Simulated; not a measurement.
# GeH₃+ (singlet): correlated methods under varied settings

Aim: run GeH₃+ (singlet) at one geometry under a spread of methods and options, and see what each costs and gives.

Program: an electronic-structure code, Gaussian basis. Level of theory: the settings change from run to run. These are calculated values, not measurements.

19 further runs of the same task are left out: 11 that didn't finish, 8 set aside as unsound or not needed.

### Step 1. What is computed

The geometry is a PBE0/def2-TZVP stationary point (not a proven minimum) of the parent state, kept for this charge and spin. No spin-orbit coupling is included. The filled d shell of Ge may be among the frozen orbitals whatever the setting's name suggests; the logs give the count.

4 atoms, charge 1, spin multiplicity 1.

Atoms are counted from 1 here; the program's logs count them from 0.

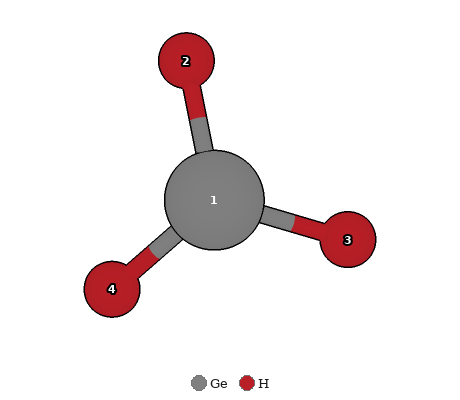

The structure; germanium grey, hydrogen red; atoms are numbered from 1 in the order of the file.

Coordinates:

```
Ge    0.0000    0.0000   -0.0187
H     1.4650    0.0169    0.4526
H    -0.7483    1.2611    0.4484
H    -0.7191   -1.2778    0.4488
```

### Step 2. BCCD on RHF/6-31G

Contents of in.yaml:

```yaml
crystal:
  periodic: [false, false, false]
  atoms:
    - {symbol: Ge, position_ang: [0.000034, -0.000003, -0.018730]}
    - {symbol: H, position_ang: [1.465006, 0.016889, 0.452573]}
    - {symbol: H, position_ang: [-0.748285, 1.261093, 0.448403]}
    - {symbol: H, position_ang: [-0.719150, -1.277779, 0.448837]}
basis:
  gaussian: {orbitals: 6-31G}
total_charge: 1
magnetization: {spin_polarized: false}
correlation: {method: bccd, electrons: outside_noble_gas}
```

Launch:

```
$ dft run in.yaml --threads 1 --pin off --events-out ev --progress --plain --max-ram 2393MiB
```

The program printed:

```text
Functional definition: HF
  name "HF"
  cite "Fock, Z. Phys. 61, 126 (1930) doi:10.1007/BF01340294"
  parent pbe
  exchange = exact_x
  correlation = 0
346 factors; integrals over basis functions are off by at most 5.1e-4 eV
mean field evaluation 1: about -56501.6209 eV, gradient 7.6e0 eV
mean field evaluation 2: about -56501.6558 eV, gradient 7.7e0 eV
mean field evaluation 4: about -56501.9205 eV, gradient 3.0e-1 eV
mean field evaluation 8: about -56501.9207 eV, gradient 1.1e-3 eV
mean field evaluation 16: about -56501.9207 eV, gradient 6.2e-6 eV
mean field -56501.92067317 eV, -2076.4072863617 hartree, gradient 6.2e-6 eV, S^2 0.000000; 0 other end points of the search recorded, 0 dependent functions left out
14 core orbitals not correlated: weight in the atoms' cores, before any rotation towards them, 0.999 or more for the frozen orbitals, at most 0.001 for the correlated occupied ones
reference -56501.92067317 eV, -2076.4072863617 hartree; 3, 3 occupied and 18, 18 virtual orbitals, 346 factors
second order -1.35793146 eV of doubles, -0.00000000 eV of singles
cycle   1  -1.72344131 eV  change   -3.7e-1 eV  update   5.3e-2
cycle   2  -1.91786980 eV  change   -1.9e-1 eV  update   2.2e-2
cycle   3  -1.91773752 eV  change    1.3e-4 eV  update   3.1e-3
cycle   4  -1.91828924 eV  change   -5.5e-4 eV  update   7.5e-4
cycle   5  -1.91804559 eV  change    2.4e-4 eV  update   2.7e-4
cycle   6  -1.91794764 eV  change    9.8e-5 eV  update   6.3e-5
cycle   7  -1.91798450 eV  change   -3.7e-5 eV  update   1.7e-5
cycle   8  -1.91797497 eV  change    9.5e-6 eV  update   2.6e-6
cycle   9  -1.91797557 eV  change   -6.1e-7 eV  update   4.8e-7
Total energy: -56503.83864874 eV, -2076.4777706639 hartree
```

Run time: 0.33 s. Hardware: 1 thread of Arm Neoverse V2, shared host.

From the report: correlation -1.9180 eV; largest double amplitude 0.05.

### Step 3. NEVPT4(SD)(6,5)/6-31G

Edit in.yaml of step 2 so:

```diff
@@ -10,3 +10,3 @@
 total_charge: 1
-magnetization: {spin_polarized: false}
-correlation: {method: bccd, electrons: outside_noble_gas}
+correlation: {method: fic_nevpt4_sd, electrons: outside_noble_gas, active_space: {window: {electrons: 6, orbitals: 5}}}
+scf: {lower_state_search: full}
```

The command is unchanged.

The program printed:

```text
Functional definition: HF
  name "HF"
  cite "Fock, Z. Phys. 61, 126 (1930) doi:10.1007/BF01340294"
  parent pbe
  exchange = exact_x
  correlation = 0
346 factors; integrals over basis functions are off by at most 5.1e-4 eV
mean field evaluation 1: about -56501.6209 eV, gradient 7.6e0 eV
mean field evaluation 2: about -56501.6558 eV, gradient 7.7e0 eV
mean field evaluation 4: about -56501.9205 eV, gradient 3.0e-1 eV
mean field evaluation 8: about -56501.9207 eV, gradient 1.1e-3 eV
mean field -56501.92067317 eV, -2076.4072863617 hartree, gradient 6.2e-6 eV, S^2 0.000000; 0 other end points of the search recorded, 0 dependent functions left out
reference -56501.92067317 eV, -2076.4072863617 hartree; 17, 17 occupied and 18, 18 virtual orbitals, 346 factors
state -56502.91484883 eV, -2076.4438216433 hartree
state -56502.91484883 eV, -2076.4438216433 hartree; corrected -56503.78257735 eV, -2076.4757100783 hartree
Total energy: -56503.78257735 eV, -2076.4757100783 hartree
```

Run time: 0.99 s. Hardware: 1 thread of Arm Neoverse V2, shared host.

From the report: 52 determinants; active occupations 2.00, 1.97, 1.96, 0.04, 0.02.

### Step 4. BCCD/6-31G*

Contents of in.yaml:

```yaml
crystal:
  periodic: [false, false, false]
  atoms:
    - {symbol: Ge, position_ang: [0.000034, -0.000003, -0.018730]}
    - {symbol: H, position_ang: [1.465006, 0.016889, 0.452573]}
    - {symbol: H, position_ang: [-0.748285, 1.261093, 0.448403]}
    - {symbol: H, position_ang: [-0.719150, -1.277779, 0.448837]}
basis:
  gaussian: {orbitals: "6-31G*"}
total_charge: 1
magnetization: {spin_polarized: false}
hamiltonian: {xc: {name: B3LYP}}
correlation: {method: bccd, electrons: all}
scf: {omitted_lower_state_checks: [cluster_reference]}
```

Same command.

The program printed:

```text
Functional definition: B3LYP
  name "B3LYP"
  cite "Stephens, Devlin, Chabalowski & Frisch, J. Phys. Chem. 98, 11623 (1994) doi:10.1021/j100096a001"
  cite "Becke, Phys. Rev. A 38, 3098 (1988) doi:10.1103/PhysRevA.38.3098"
  cite "Lee, Yang & Parr, Phys. Rev. B 37, 785 (1988) doi:10.1103/PhysRevB.37.785"
  cite "Vosko, Wilk & Nusair, Can. J. Phys. 58, 1200 (1980) doi:10.1139/p80-159"
  parameter a0 = 0.2
  parameter ax = 0.72
  parameter ac = 0.81
  exchange = (1 - a0 - ax)*slater_x + ax*b88_x + a0*exact_x
  correlation = (1 - ac)*vwn_rpa_c + ac*lyp_c
these checks for a lower state are left out or cut short: cluster_reference
406 factors; integrals over basis functions are off by at most 3.6e-4 eV
mean field evaluation 1: about -56549.9108 eV, gradient 1.2e1 eV
mean field evaluation 2: about -56549.9454 eV, gradient 1.2e1 eV
mean field evaluation 4: about -56550.4598 eV, gradient 2.0e0 eV
mean field evaluation 8: about -56550.4642 eV, gradient 5.8e-3 eV
mean field -56550.46416704 eV, -2078.1912268572 hartree, gradient 1.5e-6 eV, S^2 0.000000; 0 other end points of the search recorded, 0 dependent functions left out
reference -56503.16742143 eV, -2076.4531035150 hartree; 17, 17 occupied and 24, 24 virtual orbitals, 406 factors
second order -8.40741167 eV of doubles, -0.38662014 eV of singles
cycle   1  -7.92141048 eV  change    8.6e-1 eV  update   7.5e-2
cycle   2  -8.31142144 eV  change   -3.9e-1 eV  update   3.0e-2
cycle   3  -8.38698434 eV  change   -7.6e-2 eV  update   1.1e-2
cycle   4  -8.37244550 eV  change    1.5e-2 eV  update   2.0e-3
cycle   5  -8.37434978 eV  change   -1.9e-3 eV  update   6.0e-4
cycle   6  -8.37450789 eV  change   -1.6e-4 eV  update   1.6e-4
cycle   7  -8.37432216 eV  change    1.9e-4 eV  update   5.1e-5
cycle   8  -8.37436616 eV  change   -4.4e-5 eV  update   1.5e-5
cycle   9  -8.37436820 eV  change   -2.0e-6 eV  update   4.1e-6
Total energy: -56511.54178963 eV, -2076.7608558701 hartree
Checks for a lower state left out: cluster_reference
```

Wall time 1.2 s (1 thread of Arm Neoverse V2, shared host).

From the report: correlation -8.3744 eV; largest double amplitude 0.05.

### Step 5. CCSD on UHF/def2-TZVP

Contents of in.yaml:

```yaml
crystal:
  periodic: [false, false, false]
  atoms:
    - {symbol: Ge, position_ang: [0.000034, -0.000003, -0.018730]}
    - {symbol: H, position_ang: [1.465006, 0.016889, 0.452573]}
    - {symbol: H, position_ang: [-0.748285, 1.261093, 0.448403]}
    - {symbol: H, position_ang: [-0.719150, -1.277779, 0.448837]}
basis:
  gaussian: {orbitals: def2-TZVP}
total_charge: 1
magnetization: {spin_polarized: true, initial_magnetization: 0}
correlation: {method: ccsd, electrons: outside_noble_gas}
accuracy: high
```

The command is unchanged.

The program printed:

```text
Functional definition: HF
  name "HF"
  cite "Fock, Z. Phys. 61, 126 (1930) doi:10.1007/BF01340294"
  parent pbe
  exchange = exact_x
  correlation = 0
1062 factors; integrals over basis functions are off by at most 4.6e-9 eV
mean field evaluation 1: about -56511.2027 eV, gradient 7.4e0 eV
mean field evaluation 2: about -56511.2038 eV, gradient 7.4e0 eV
mean field evaluation 4: about -56511.6135 eV, gradient 4.6e-1 eV
mean field evaluation 8: about -56511.6141 eV, gradient 2.1e-4 eV
mean field evaluation 16: about -56511.6135 eV, gradient 1.8e-1 eV
mean field -56511.61407516 eV, -2076.7635123144 hartree, gradient 2.0e-8 eV, S^2 0.000000; 0 other end points of the search recorded, 0 dependent functions left out
14 core orbitals not correlated: weight in the atoms' cores, before any rotation towards them, 1.000 or more for the frozen orbitals, at most 0.000 for the correlated occupied ones
reference -56511.61407516 eV, -2076.7635123144 hartree; 3, 3 occupied and 49, 49 virtual orbitals, 1062 factors
second order -2.58980538 eV of doubles, -0.00000000 eV of singles
cycle   1  -3.06981201 eV  change   -4.8e-1 eV  update   5.4e-2
cycle   2  -3.27057795 eV  change   -2.0e-1 eV  update   2.0e-2
cycle   3  -3.27614776 eV  change   -5.6e-3 eV  update   4.5e-3
cycle   4  -3.27620352 eV  change   -5.6e-5 eV  update   1.3e-3
cycle   5  -3.27586453 eV  change    3.4e-4 eV  update   4.1e-4
cycle   6  -3.27582852 eV  change    3.6e-5 eV  update   1.0e-4
cycle   7  -3.27586753 eV  change   -3.9e-5 eV  update   2.6e-5
cycle   8  -3.27587152 eV  change   -4.0e-6 eV  update   6.5e-6
cycle   9  -3.27586949 eV  change    2.0e-6 eV  update   1.6e-6
cycle  10  -3.27587038 eV  change   -8.8e-7 eV  update   3.8e-7
cycle  11  -3.27587031 eV  change    7.0e-8 eV  update   1.1e-7
cycle  12  -3.27587028 eV  change    2.6e-8 eV  update   3.2e-8
cycle  13  -3.27587026 eV  change    1.9e-8 eV  update   1.9e-8
cycle  14  -3.27587019 eV  change    7.6e-8 eV  update   6.0e-8
cycle  15  -3.27587016 eV  change    2.6e-8 eV  update   1.9e-8
cycle  16  -3.27587015 eV  change    6.2e-9 eV  update   5.2e-9
cycle  17  -3.27587015 eV  change   3.6e-11 eV  update   2.0e-9
cycle  18  -3.27587015 eV  change  -3.6e-10 eV  update  8.8e-10
cycle  19  -3.27587015 eV  change  -1.8e-10 eV  update  3.6e-10
Total energy: -56514.88994532 eV, -2076.8838983221 hartree
```

Wall time 2.1 s (1 thread of Arm Neoverse V2, shared host); peak memory 0.26 GiB.

From the report: ⟨S²⟩ of the determinant 0.000 (pure singlet: 0.00); correlation -3.2759 eV; T1 0.011; largest double amplitude 0.05.

### Step 6. CCSD(T) on RHF/6-31G

Edit in.yaml of step 5 so:

```diff
@@ -8,6 +8,6 @@
 basis:
-  gaussian: {orbitals: def2-TZVP}
+  gaussian: {orbitals: 6-31G}
 total_charge: 1
-magnetization: {spin_polarized: true, initial_magnetization: 0}
-correlation: {method: ccsd, electrons: outside_noble_gas}
-accuracy: high
+magnetization: {spin_polarized: false}
+correlation: {method: ccsd_t, electrons: outside_noble_gas}
+scf: {lower_state_search: off}
```

The command is unchanged.

The program printed:

```text
Functional definition: HF
  name "HF"
  cite "Fock, Z. Phys. 61, 126 (1930) doi:10.1007/BF01340294"
  parent pbe
  exchange = exact_x
  correlation = 0
these checks for a lower state are left out or cut short: stability, starts, cluster_reference, orbital_swaps, neighbouring_geometries, increment
346 factors; integrals over basis functions are off by at most 5.1e-4 eV
mean field evaluation 1: about -56501.6209 eV, gradient 7.6e0 eV
mean field evaluation 2: about -56501.6558 eV, gradient 7.7e0 eV
mean field evaluation 4: about -56501.9205 eV, gradient 3.0e-1 eV
mean field evaluation 8: about -56501.9207 eV, gradient 1.1e-3 eV
mean field -56501.92067317 eV, -2076.4072863617 hartree, gradient 6.2e-6 eV, S^2 0.000000; 0 other end points of the search recorded, 0 dependent functions left out
14 core orbitals not correlated: weight in the atoms' cores, before any rotation towards them, 0.999 or more for the frozen orbitals, at most 0.001 for the correlated occupied ones
reference -56501.92067317 eV, -2076.4072863617 hartree; 3, 3 occupied and 18, 18 virtual orbitals, 346 factors
second order -1.35793146 eV of doubles, -0.00000000 eV of singles
cycle   1  -1.71909812 eV  change   -3.6e-1 eV  update   5.3e-2
cycle   2  -1.91716520 eV  change   -2.0e-1 eV  update   2.2e-2
cycle   3  -1.91881139 eV  change   -1.6e-3 eV  update   3.3e-3
cycle   4  -1.91942895 eV  change   -6.2e-4 eV  update   7.8e-4
cycle   5  -1.91922716 eV  change    2.0e-4 eV  update   2.6e-4
cycle   6  -1.91914942 eV  change    7.8e-5 eV  update   6.3e-5
cycle   7  -1.91918902 eV  change   -4.0e-5 eV  update   1.7e-5
cycle   8  -1.91917758 eV  change    1.1e-5 eV  update   2.7e-6
cycle   9  -1.91917838 eV  change   -7.9e-7 eV  update   4.9e-7
perturbative correction -0.02344581 eV, -0.0008616176 hartree
Total energy: -56503.86329736 eV, -2076.4786764838 hartree
Checks for a lower state left out: stability, starts, cluster_reference, orbital_swaps, neighbouring_geometries, increment
```

Run time: 0.27 s. Hardware: 1 thread of Arm Neoverse V2, shared host.

From the report: correlation -1.9426 eV; T1 0.010; largest double amplitude 0.05.

### Step 7. MRCISD+Q(relaxed)(6,5)/6-31G

Edit in.yaml of step 6 so:

```diff
@@ -10,4 +10,2 @@
 total_charge: 1
-magnetization: {spin_polarized: false}
-correlation: {method: ccsd_t, electrons: outside_noble_gas}
-scf: {lower_state_search: off}
+correlation: {method: fic_mrcisd_q_relaxed, electrons: outside_noble_gas, active_space: {window: {electrons: 6, orbitals: 5}}}
```

Launched as before.

The program printed:

```text
Functional definition: HF
  name "HF"
  cite "Fock, Z. Phys. 61, 126 (1930) doi:10.1007/BF01340294"
  parent pbe
  exchange = exact_x
  correlation = 0
346 factors; integrals over basis functions are off by at most 5.1e-4 eV
mean field evaluation 1: about -56501.6209 eV, gradient 7.6e0 eV
mean field evaluation 2: about -56501.6558 eV, gradient 7.7e0 eV
mean field evaluation 4: about -56501.9205 eV, gradient 3.0e-1 eV
mean field evaluation 8: about -56501.9207 eV, gradient 1.1e-3 eV
mean field -56501.92067317 eV, -2076.4072863617 hartree, gradient 6.2e-6 eV, S^2 0.000000; 0 other end points of the search recorded, 0 dependent functions left out
reference -56501.92067317 eV, -2076.4072863617 hartree; 17, 17 occupied and 18, 18 virtual orbitals, 346 factors
state -56502.91484883 eV, -2076.4438216433 hartree
contracted CI cycle   1: correlation -0.00000000 eV, -0.0000000000 hartree, residual 6.76e0 eV
contracted CI cycle   2: correlation -0.86477140 eV, -0.0317797629 hartree, residual 1.98e0 eV
contracted CI cycle   3: correlation -0.92986704 eV, -0.0341719833 hartree, residual 7.39e-1 eV
contracted CI cycle   4: correlation -0.94002649 eV, -0.0345453364 hartree, residual 3.16e-1 eV
contracted CI cycle   5: correlation -0.94224948 eV, -0.0346270298 hartree, residual 1.53e-1 eV
contracted CI cycle   6: correlation -0.94283112 eV, -0.0346484045 hartree, residual 1.00e-1 eV
contracted CI cycle   7: correlation -0.94310153 eV, -0.0346583420 hartree, residual 5.57e-2 eV
contracted CI cycle   8: correlation -0.94316454 eV, -0.0346606576 hartree, residual 2.80e-2 eV
contracted CI cycle   9: correlation -0.94317843 eV, -0.0346611678 hartree, residual 1.14e-2 eV
contracted CI cycle  10: correlation -0.94318084 eV, -0.0346612566 hartree, residual 4.45e-3 eV
contracted CI cycle  11: correlation -0.94318121 eV, -0.0346612703 hartree, residual 1.53e-3 eV
contracted CI cycle  12: correlation -0.94318125 eV, -0.0346612718 hartree, residual 5.06e-4 eV
state -56502.91484883 eV, -2076.4438216433 hartree; corrected -56503.88360165 eV, -2076.4794226527 hartree
Total energy: -56503.88360165 eV, -2076.4794226527 hartree
```

Run time: 0.99 s. Hardware: 1 thread of Arm Neoverse V2, shared host.

From the report: 52 determinants; active occupations 2.00, 1.97, 1.96, 0.04, 0.02.

### Step 8. CISD/def2-TZVP

Edit in.yaml of step 7 so:

```diff
@@ -8,4 +8,4 @@
 basis:
-  gaussian: {orbitals: 6-31G}
+  gaussian: {orbitals: def2-TZVP}
 total_charge: 1
-correlation: {method: fic_mrcisd_q_relaxed, electrons: outside_noble_gas, active_space: {window: {electrons: 6, orbitals: 5}}}
+correlation: {active_space: {ras: {orbitals: [8, 0, 49], electrons: 16, max_holes: 2, max_particles: 2}, fixed_orbitals: true}}
```

Same command.

The program printed:

```text
Functional definition: HF
  name "HF"
  cite "Fock, Z. Phys. 61, 126 (1930) doi:10.1007/BF01340294"
  parent pbe
  exchange = exact_x
  correlation = 0
475 factors; integrals over basis functions are off by at most 1.0e-3 eV
mean field evaluation 1: about -56511.1818 eV, gradient 1.0e1 eV
mean field evaluation 2: about -56511.2021 eV, gradient 1.0e1 eV
mean field evaluation 4: about -56511.6131 eV, gradient 6.5e-1 eV
mean field evaluation 8: about -56511.6140 eV, gradient 8.1e-4 eV
mean field -56511.61404038 eV, -2076.7635110361 hartree, gradient 4.4e-6 eV, S^2 0.000000; 0 other end points of the search recorded, 0 dependent functions left out
reference -56511.61404038 eV, -2076.7635110361 hartree; 17, 17 occupied and 49, 49 virtual orbitals, 475 factors
state -56517.89285572 eV, -2076.9942532440 hartree
Total energy: -56517.89285572 eV, -2076.9942532440 hartree
```

Wall time 2.6 s (1 thread of Arm Neoverse V2, shared host).

From the report: 110,397 determinants.

### Step 9. BCCD(T)/6-31G

Edit in.yaml of step 8 so:

```diff
@@ -8,4 +8,8 @@
 basis:
-  gaussian: {orbitals: def2-TZVP}
+  gaussian: {orbitals: 6-31G}
 total_charge: 1
-correlation: {active_space: {ras: {orbitals: [8, 0, 49], electrons: 16, max_holes: 2, max_particles: 2}, fixed_orbitals: true}}
+magnetization: {spin_polarized: false}
+hamiltonian: {xc: {name: r2SCAN}}
+correlation: {method: bccd_t, electrons: all}
+scf: {lower_state_search: full}
+output: {forces: true}
```

Same command.

The program printed:

```text
Functional definition: r2SCAN
  name "r2SCAN"
  cite "Furness, Kaplan, Ning, Perdew & Sun, J. Phys. Chem. Lett. 11, 8208 (2020) doi:10.1021/acs.jpclett.0c02405"
  cite "Furness, Kaplan, Ning, Perdew & Sun, J. Phys. Chem. Lett. 11, 9248 (2020) doi:10.1021/acs.jpclett.0c03077"
  parent r2scan
  parameter k0 = 0.174
  parameter k1 = 0.065
  parameter a1 = 4.9479
  exchange = r2scan_x(k0 = k0, k1 = k1, a1 = a1)
  correlation = r2scan_c
346 factors; integrals over basis functions are off by at most 5.1e-4 eV
mean field evaluation 1: about -56545.9065 eV, gradient 9.6e0 eV
mean field evaluation 2: about -56545.8999 eV, gradient 9.6e0 eV
mean field evaluation 4: about -56546.2565 eV, gradient 1.9e0 eV
mean field evaluation 8: about -56546.2618 eV, gradient 2.0e-3 eV
mean field -56546.26179745 eV, -2078.0367926236 hartree, gradient 6.5e-6 eV, S^2 0.000000; 0 other end points of the search recorded, 0 dependent functions left out
reference -56501.68775594 eV, -2076.3987268115 hartree; 17, 17 occupied and 18, 18 virtual orbitals, 346 factors
second order -7.21503450 eV of doubles, -0.20397240 eV of singles
cycle   1  -6.91300460 eV  change    5.0e-1 eV  update   6.0e-2
cycle   2  -7.22599703 eV  change   -3.1e-1 eV  update   2.3e-2
cycle   3  -7.26578684 eV  change   -4.0e-2 eV  update   9.5e-3
cycle   4  -7.25265163 eV  change    1.3e-2 eV  update   1.5e-3
cycle   5  -7.25548097 eV  change   -2.8e-3 eV  update   4.7e-4
cycle   6  -7.25523288 eV  change    2.5e-4 eV  update   1.4e-4
cycle   7  -7.25520631 eV  change    2.7e-5 eV  update   3.2e-5
cycle   8  -7.25521672 eV  change   -1.0e-5 eV  update   1.3e-5
cycle   9  -7.25521630 eV  change    4.2e-7 eV  update   3.5e-6
perturbative correction -0.11353524 eV, -0.0041723431 hartree
the calculation of the forces begins
mean field evaluation 16: about -56501.6878 eV, gradient 3.1e1 eV
Total energy: -56509.05650748 eV, -2076.6695234358 hartree
Atom 0 at     0.000034    -0.000003    -0.018730 Å, force    -0.004963     0.000413     2.751844 eV/Å
Atom 1 at     1.465006     0.016889     0.452573 Å, force     0.516380     0.005769    -0.916354 eV/Å
Atom 2 at    -0.748285     1.261093     0.448403 Å, force    -0.260824     0.442668    -0.917821 eV/Å
Atom 3 at    -0.719150    -1.277779     0.448837 Å, force    -0.250593    -0.448850    -0.917669 eV/Å
Dipole moment:     0.000290    -0.000024    -0.161397 e Å
```

It took 3.4 s on 1 thread of Arm Neoverse V2, shared host.

From the report: correlation -7.3688 eV; largest double amplitude 0.05.

### Step 10. The runs in one table

Where basis and cores are those of an earlier FCI/6-31G run (-56503.8740 eV), and the state is the same kind, the miss against it is given.

```csv
level,correlated,functions,energy (eV),from FCI (meV),time
BCCD on RHF/6-31G,outside noble gas,35,-56503.8386,35.3,0.33 s
"NEVPT4(SD)(6,5)/6-31G",outside noble gas,35,-56503.7826,91.4,0.99 s
BCCD/6-31G* (on B3LYP orbitals),all,41,-56511.5418,,1.2 s
CCSD on UHF/def2-TZVP,outside noble gas,66,-56514.8899,,2.1 s
CCSD(T) on RHF/6-31G,outside noble gas,35,-56503.8633,10.7,0.27 s
"MRCISD+Q(relaxed)(6,5)/6-31G",outside noble gas,35,-56503.8836,-9.6,0.99 s
CISD/def2-TZVP,valence,66,-56517.8929,,2.6 s
BCCD(T)/6-31G (on r2SCAN orbitals),all,35,-56509.0565,,3.4 s
```

### Step 11. Summary of results

| quantity | value |
| --- | --- |
| runs | 8 |
| quickest | CCSD(T) on RHF/6-31G, 0.27 s |
| slowest | BCCD(T)/6-31G (on r2SCAN orbitals), 3.4 s |

In words: Total energies in different bases, with other cores or another treatment of relativity can't be set against each other. BCCD(T)/6-31G (on r2SCAN orbitals) took 13 times as long as CCSD(T) on RHF/6-31G; the jobs differ in more than the method. Among the correlated runs with a miss given, it spans -10 to +91 meV.
